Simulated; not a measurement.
# Single-point calculation of MgTi₂ (part 1 of 2)

System: MgTi₂ (R32, 6 atoms in the cell).
Method: DFT PBE, scalar-relativistic, plane waves, PAW, spin-polarised.

The structure derives from a Materials Project entry. It belongs to a series of runs on one base structure; here: large parallel starting moments. Figures and captions count atoms from 1; the log counts them from 0 in places.

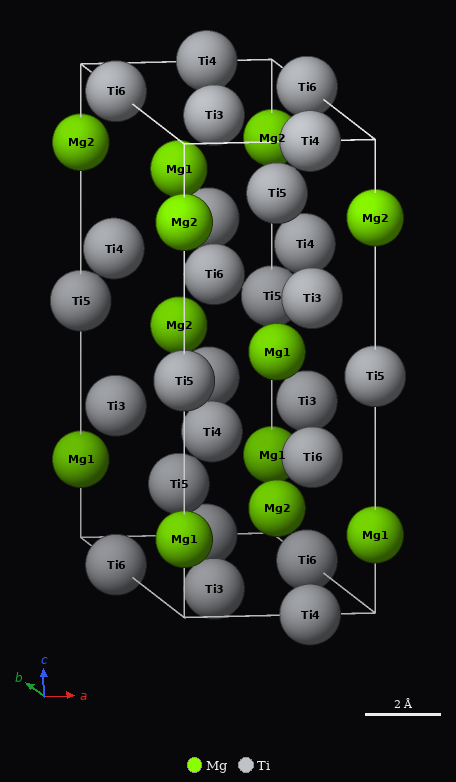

The structure (spheres-only view of the cell 3 times as large as that of the calculation, set on its symmetry axes, seen at an oblique angle; atoms are numbered from 1 in the order of the input).

### Input file
```yaml
crystal:
  lattice:
    - [2.5667306244, 1.481902617, 4.8839331914]
    - [-2.5667306244, 1.481902617, 4.8839331914]
    - [0.0, -2.9638052339, 4.8839331914]
  atoms:
    - { symbol: Mg, position: [0.16523169, 0.16523169, 0.16523169] }
    - { symbol: Mg, position: [0.83476831, 0.83476831, 0.83476831] }
    - { symbol: Ti, position: [0.34063556, 0.0, 0.65936444], spin: 2.5 }
    - { symbol: Ti, position: [0.65936444, 0.34063556, 0.0], spin: 2.5 }
    - { symbol: Ti, position: [0.5, 0.5, 0.5], spin: 2.5 }
    - { symbol: Ti, position: [0.0, 0.65936444, 0.34063556], spin: 2.5 }
basis:
  ecutwfc: 420
kpoints:
  mp_grid: { grid: [12, 12, 12] }
hamiltonian:
  xc: pbe
scf:
  occupations: { method: gaussian, width: 0.1 }
  lower_state_search: "off"
output:
  forces: true
  stress: true
  eigenvalues: true
  populations: true
magnetization:
  spin_polarized: true
```

Hardware: 1 thread of Arm Neoverse V1, 24 GiB of memory available, shared host.

Command:
```bash
dft run input.yaml --threads 1 --pin off --max-ram 2560MiB --backend cpu --events-out ev --progress --plain --runs-dir out
```

### What the program printed
```
Engine: dft, aarch64-unknown-linux-gnu
Pseudopotentials: kind: paw
Pseudopotential: Mg, paw, valence charge 10, recommended cutoff 420 eV (normal), Mg.paw
Pseudopotential: Ti, paw, valence charge 12, recommended cutoff 420 eV (normal), Ti.paw
Functional definition: PBE
  parameter kappa = 0.804
  parameter beta = 0.06672455060314922
  exchange = pbe_x(kappa = kappa, mu = beta*pi^2/3)
  correlation = pbe_c(beta = beta)
Crystal: 6 atoms, lattice volume = 111.460 Å³
Basis set: ecut = 420 eV, 2201 PW (Γ), exchange–correlation on 80×80×80 points (8 copies of the dense FFT grid, shifted against one another)
Bands: 47, of which v1, the nominal top of the filled ones, is band 34 counted from 1 (33 counted from 0)
Symmetry: 6 space group operations
Space group: R32 (ITA 155), of the structure as read, at distance tolerance 4.8e-5 Å
Magnetic group: BNS 155.45 (UNI 1275), of the structure as read, at distance tolerance 4.8e-5 Å
k-points: 189 of 1728 (time reversal used)
Non-local potential: Mg, projectors of the file, l = 0: 3, l = 1: 2, l = 2: 1
Non-local potential: Ti, projectors of the file, l = 0: 3, l = 1: 2, l = 2: 3, l = 3: 1
PAW form: soft (Blöchl's): semilocal exchange-correlation on the pseudo side does not see the compensation charge
PAW one-centre angular grid: Mg, 110 points (default); XC on 64 Gauss nodes
PAW one-centre angular grid: Ti, 590 points (default); XC on 64 Gauss nodes
Initial density: superposition of atomic densities (chi_scale 0.1, normalization cell)
Starting moments: Σ|m| = 10 μB on 4 of 6 sites
Initial wavefunctions: pseudopotential atomic-orbital guess
Functional: x = pbe(κ = 0.804, μ = 0.2195149727645171), c = pbe(β = 0.06672455060314922)
```

Time and hardware: the PBE single point behind this (6 atoms in its input) needed 14 min (wall time) on one thread of Arm Neoverse V1. The machine was shared with other jobs. The program was a development build.
